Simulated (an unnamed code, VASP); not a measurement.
# Au (Gold) in two plane-wave programs, part 2 of 2

Wanted: the spread between two codes on one cell, functional and k mesh.  The structure shown is frame 150 of VASP's trajectory.

VASP 6.6.1 and the unnamed code.

So far: The structure; VASP: dynamics, PBE.

## 3. The unnamed code: single point, PBE

Level of this step: the unnamed code beside VASP: Kohn-Sham DFT, plane waves, PBE (unnamed code).

The unnamed code runs on its default PAW (the set named soft_2) files.

The same cell, functional, mesh and smearing now go to the unnamed code, which takes its cutoff from its data sets.

File input.yaml:

```yaml
crystal:
  lattice:
    - [0.0, 6.234534, 6.234534]
    - [6.234534, 0.0, 6.234534]
    - [6.234534, 6.234534, 0.0]
  atoms:
    - { symbol: Au, position: [0.0093338572, 0.0082064273, 0.9879972986] }
    - { symbol: Au, position: [0.9238759465, 0.0011205328, 0.3611791996] }
    - { symbol: Au, position: [0.0103920678, 0.0086921813, 0.6645217269] }
    - { symbol: Au, position: [0.021124177, 0.2841542928, 0.0257671864] }
    - { symbol: Au, position: [0.9889613241, 0.3633878651, 0.3046136247] }
    - { symbol: Au, position: [0.009493813, 0.3688698305, 0.6136894113] }
    - { symbol: Au, position: [0.0609160203, 0.6390381382, 0.991192766] }
    - { symbol: Au, position: [0.9608834437, 0.6899809192, 0.3338514956] }
    - { symbol: Au, position: [0.9587042913, 0.6933037016, 0.6686186169] }
    - { symbol: Au, position: [0.3420501035, 0.9816048802, 0.0061157738] }
    - { symbol: Au, position: [0.2855548626, 0.0067391564, 0.3525221773] }
    - { symbol: Au, position: [0.3296452469, 0.9772051127, 0.659282875] }
    - { symbol: Au, position: [0.3396396587, 0.330004135, 0.986455764] }
    - { symbol: Au, position: [0.3098440878, 0.3315927862, 0.32605797] }
    - { symbol: Au, position: [0.3474829073, 0.3004142731, 0.6985147567] }
    - { symbol: Au, position: [0.3841681672, 0.6900907911, 0.9728418355] }
    - { symbol: Au, position: [0.2664167041, 0.6472571968, 0.383442291] }
    - { symbol: Au, position: [0.3896370603, 0.6506916956, 0.6549507148] }
    - { symbol: Au, position: [0.7523072294, 0.9252776551, 0.9884628105] }
    - { symbol: Au, position: [0.6541772007, 0.0261822295, 0.293440055] }
    - { symbol: Au, position: [0.6578786803, 0.0015568124, 0.6977509466] }
    - { symbol: Au, position: [0.6273800897, 0.3682632094, 0.0085461881] }
    - { symbol: Au, position: [0.6090045383, 0.3472114355, 0.3606457997] }
    - { symbol: Au, position: [0.6886988667, 0.321247827, 0.6943998541] }
    - { symbol: Au, position: [0.7358123318, 0.6495733282, 0.9929006723] }
    - { symbol: Au, position: [0.6828353972, 0.6670847412, 0.3056944593] }
    - { symbol: Au, position: [0.65378086, 0.7212487734, 0.6665436422] }
hamiltonian:
  xc: pbe
  pseudopotentials: { kind: paw }
kpoints:
  mp_grid: { grid: [2, 2, 2] }
scf:
  occupations: { method: fermi_dirac, width: 0.2758 }
  n_extra_bands: 10
output:
  forces: true
  stress: true
  eigenvalues: true
  write_density: true
  write_potential: true
  elf: true
  volumetric_format: npy
```

Launch:

```
$ dft run input.yaml --threads 4 --pin off --max-ram 18432MiB --backend cpu --events-out ev --progress --plain --runs-dir out
```

Numbers of over 12 decimals in the logs are rounded to 6 here.

The program printed:

```text
scf.n_extra_bands = 10 over 257 filled bands (N_el = 513.0): the run solves 267 bands
Engine: dft, aarch64-unknown-linux-gnu
Pseudopotentials: kind: paw
Pseudopotential: Au, paw, valence charge 19, recommended cutoff 420 eV (normal), Au.paw
Functional definition: PBE
  parameter kappa = 0.804
  parameter beta = 0.066725
  exchange = pbe_x(kappa = kappa, mu = beta*pi^2/3)
  correlation = pbe_c(beta = beta)
Crystal: 27 atoms, lattice volume = 484.665 Å³
Basis set: ecut = 420 eV, 9409 PW (Γ), exchange–correlation on 120×120×120 points (8 copies of the dense FFT grid, shifted against one another)
Bands: 267, of which v1, the nominal top of the filled ones, is band 257 counted from 1 (256 counted from 0)
Symmetry: 1 space group operations
Space group: P1 (ITA 1), of the structure as read, at distance tolerance 7.9e-5 Å
k-points: 8
Non-local potential: Au, projectors of the file, l = 0: 3, l = 1: 2, l = 2: 2, l = 3: 1
PAW form: soft (Blöchl's): semilocal exchange-correlation on the pseudo side does not see the compensation charge
PAW one-centre angular grid: Au, 590 points (default); XC on 64 Gauss nodes
Initial density: superposition of atomic densities (neutral atoms: chi_scale 0, normalization atom), corrected by the library's trained network
Initial wavefunctions: pseudopotential atomic-orbital guess
Functional: x = pbe(κ = 0.804, μ = 0.219515), c = pbe(β = 0.066725)
SCF iter   1: F=—  HF=-355025.373928 eV  |F-HF|=—  |Δ(HF+E_count)|=         —  Δρ=2.98e-3  dr2=2.92e-2  ethr=1.77e-3  ⟨swp⟩=4.4  Hψ=6538  notcnv=0
preconditioner: auto → Kerker (q_TF=auto, 2.754 Å⁻¹)  [metal: Δε(μ)=0.074 eV  Ē_g=5.563 eV  σ=0.276 eV  W_gap=0.07  n_scr=168 (ndim 8)  ℏωp=29.1 eV  f_vac=0.000  D(μ)=10.61/eV (n_scr^D=58)]
SCF iter   2: F=—  HF=-355025.398385 eV  |F-HF|=—  |Δ(HF+E_count)|=   2.45e-2  Δρ=1.67e-3  dr2=9.23e-3  ethr=5.69e-6  ⟨swp⟩=2.5  Hψ=3974  notcnv=0
SCF iter   3: F=—  HF=-355025.400526 eV  |F-HF|=—  |Δ(HF+E_count)|=   2.14e-3  Δρ=3.17e-4  dr2=9.64e-4  ethr=1.80e-6  ⟨swp⟩=2.0  Hψ=3335  notcnv=0
SCF iter   4: F=—  HF=-355025.400498 eV  |F-HF|=—  |Δ(HF+E_count)|=   2.81e-5  Δρ=1.12e-4  dr2=1.50e-4  ethr=1.88e-7  ⟨swp⟩=2.1  Hψ=3288  notcnv=0
SCF iter   5: F=—  HF=-355025.400471 eV  |F-HF|=—  |Δ(HF+E_count)|=   2.67e-5  Δρ=4.37e-5  dr2=2.51e-5  ethr=2.93e-8  ⟨swp⟩=2.1  Hψ=3396  notcnv=0
SCF iter   6: F=—  HF=-355025.398659 eV  |F-HF|=—  |Δ(HF+E_count)|=   1.81e-3  Δρ=1.40e-5  dr2=1.86e-6  ethr=4.89e-9  ⟨swp⟩=2.1  Hψ=3426  notcnv=0
SCF iter   7: F=—  HF=-355025.398659 eV  |F-HF|=—  |Δ(HF+E_count)|=   5.22e-8  Δρ=4.86e-6  dr2=1.75e-7  ethr=3.62e-10  ⟨swp⟩=2.0  Hψ=3347  notcnv=0
SCF iter   8: F=-355025.398659 eV  HF=-355025.398659 eV  |F-HF|=2.61e-8  |Δ(HF+E_count)|=   1.42e-8  Δρ=2.23e-6  dr2=4.00e-8  ethr=1.95e-11  ⟨swp⟩=8.4  Hψ=14305  notcnv=0
SCF 1 converged in 8 iterations: F = -355025.398659 eV  dr2 = 4.00e-8
  greatest PAW one-centre occupation: 1.000 electrons in one spin orbital (limit 2), on the Au atom at site 22 (counted from 0), in its partial waves of l = 0
SCF converged after 8 iterations
Free energy (F): -355025.398659 eV
Harris-Foulkes:  -355025.398659 eV  (|F-HF|=2.61e-8)
Internal energy: -355022.747722 eV  (E = F + TS)
E sigma→0 (E₀):  -355024.073190 eV
Entropy (-TS):   -2.650937 eV (-98.183 meV/atom)
Fermi energy:    19.274340 eV
--- Per-component energies (eV) ---
  E_band       = -6232.651817
  E_kinetic    = 16354.873025
  E_local      = -50379.472816  (includes V_loc(G=0)·N_el)
  E_nonlocal   = 2004.856806
  E_hartree    = 21496.488480
  E_xc         = -6161.843200
  E_vxc        = -7438.792470  (∫ρ·V_xc dr)
  E_paw        = -262084.615720  (= ΣΔE_a)
  E_vpaw       = -9767.132271  (= ΣTr[D̂ρ^β])
  E_aug_tail   = 0.038536  (compensation charges beyond the density's cutoff)
  E_ewald      = -76253.072834
  E_smearing   = -2.650937  (= −TS)
  E_closure    = 0.000000  (closes the sum)
  Σ components = -355025.398659   (vs F -355025.398659, Δ=0.00e0)
--- Forces (eV/Å), atoms counted from 1 ---
  atom   1  Au    -0.04952880     0.18027036     0.16873101
  atom   2  Au     0.22978412     0.67310555     2.07836963
  atom   3  Au    -0.08249326    -0.79038195    -0.40406104
  atom   4  Au     0.41071548    -0.95482832     0.23802186
  atom   5  Au    -0.23339865     0.90909509    -1.51811710
  atom   6  Au     1.11286588     1.32807887    -1.08429331
  atom   7  Au    -0.28701624    -0.28147680     1.34339339
  atom   8  Au    -0.54215506    -0.18067492     0.62204946
  atom   9  Au    -1.67629399     1.85984825     1.66935490
  atom  10  Au     1.41566151     0.89384720     0.26850784
  atom  11  Au    -1.70289703    -0.38229792     0.56198403
  atom  12  Au     1.56115977    -0.91453161     1.55192021
  atom  13  Au    -0.35615886     1.55305376    -0.19720853
  atom  14  Au    -0.54757554     0.33825851     0.84209654
  atom  15  Au     0.18137255    -1.62477310    -0.08317433
  atom  16  Au     1.51796014    -0.20980029    -2.59523961
  atom  17  Au    -0.49403008     0.36043284     1.29238328
  atom  18  Au    -0.90860149    -0.83372981    -0.96587379
  atom  19  Au     3.15468328    -1.64735445     1.69493940
  atom  20  Au     0.17555816    -0.98793420    -1.03903104
  atom  21  Au     0.99899427    -0.59535020     0.92040558
  atom  22  Au    -1.19472925     1.67507964     0.32044905
  atom  23  Au    -0.39643871     0.06935309     0.86292001
  atom  24  Au    -0.43776650    -0.52263684    -0.13731696
  atom  25  Au    -0.92141256    -0.07095916    -4.10255686
  atom  26  Au     1.77007243     0.37716025    -2.16276740
  atom  27  Au    -2.69832925    -0.22085671    -0.14587782
  max |Σ_I F_I| component: 8.40e-6 eV/Å
--- Stress (GPa, compression-positive) ---
       14.425068      -0.308780      -1.328553
       -0.308780      10.964913      -0.168707
       -1.328553      -0.168707      12.559170
  P = ⅓ Tr σ = 12.6497 GPa (126.497 kbar)
--- Band table (eV; the first three rows and the last of 8) ---
  k-point 0: bands = [... 253 lower, 17.5376, 17.5590, 17.6071, 17.6560, 17.8315, 21.3375, 21.3573, 21.5129, ... 6 higher]
  k-point 1: bands = [... 253 lower, 18.6833, 18.7551, 18.7892, 18.9946, 19.0068, 20.0552, 20.1261, 20.3299, ... 6 higher]
  k-point 2: bands = [... 253 lower, 18.7666, 18.8138, 18.8847, 18.9312, 19.1121, 20.1103, 20.1963, 20.2677, ... 6 higher]
  k-point 7: bands = [... 253 lower, 18.6822, 18.7484, 18.7954, 19.0123, 19.1663, 20.0553, 20.1069, 20.3122, ... 6 higher]
```

Elapsed: 23 s, on 4 threads of Arm Neoverse V2, shared host; peak memory 2.7 GiB; 90 s of CPU time.

Reading the cycles: dr2 is the Hartree energy of the density residual (eV), the measure of convergence; HF is the Harris–Foulkes estimate of the energy, which meets the free energy F at convergence.

The run ends at a pressure of 12.65 GPa, with forces up to 4.2 eV/Å.

## 4. Comparison

Known differences besides the PAW data sets themselves: the data sets hold 513 valence electrons in the unnamed code (default PAW (the set named soft_2) files) and 297 in VASP; the cutoff is 420 eV in the unnamed code and 220 eV in VASP (PREC = Normal, projectors in real space); VASP leaves aspherical gradient terms in its spheres out (LASPH is not set), the unnamed code keeps them. Total energies have different zeros and are not compared.

Forces on 10 of the 27 atoms, picked by the larger force of the two programs (eV/Å; atoms numbered as in POSCAR):

| atom | unnamed code x, y, z | VASP x, y, z |
| --- | --- | --- |
| Au2 | 0.230, 0.673, 2.078 | 0.216, 0.650, 2.027 |
| Au6 | 1.113, 1.328, -1.084 | 1.087, 1.283, -1.069 |
| Au9 | -1.676, 1.860, 1.669 | -1.682, 1.823, 1.672 |
| Au12 | 1.561, -0.915, 1.552 | 1.499, -0.923, 1.493 |
| Au16 | 1.518, -0.210, -2.595 | 1.484, -0.236, -2.565 |
| Au19 | 3.155, -1.647, 1.695 | 3.134, -1.620, 1.710 |
| Au22 | -1.195, 1.675, 0.320 | -1.196, 1.648, 0.281 |
| Au25 | -0.921, -0.071, -4.103 | -0.921, -0.039, -4.063 |
| Au26 | 1.770, 0.377, -2.163 | 1.755, 0.388, -2.147 |
| Au27 | -2.698, -0.221, -0.146 | -2.672, -0.242, -0.161 |

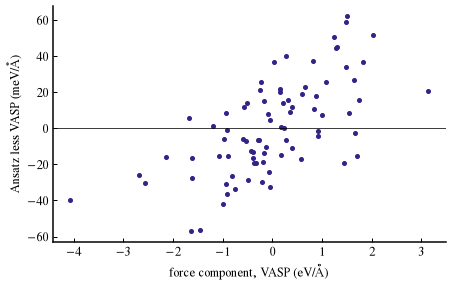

Difference of the force components against their size.

The forces differ by 26 meV/Å r.m.s., which is 2.2 % of the r.m.s. force of 1.18 eV/Å (both taken over all components).

## 5. Summary of results

```
r.m.s. force difference (single point, PBE) : 2.2 % of the r.m.s. force
```

**Reading.** The r.m.s. force difference is 2.2 % of the r.m.s. force (single point, PBE), within the 3 % picked in this series as the mark of a large difference. How closely two codes agree says nothing of how well the functional describes the real material.

[Lines on the potential files, build, host, timing and source positions are cut from VASP's logs without a mark.]

[Logs are printed without paths, hosts, clocks, repeated set-up lines and the standing remarks that a program may print on its own settings, such as how far it seeks lower states.]

[Hosts, paths, dates, database ids (printed as entryN), source tags and the programs' standing remarks are cut or masked in the printed files.]
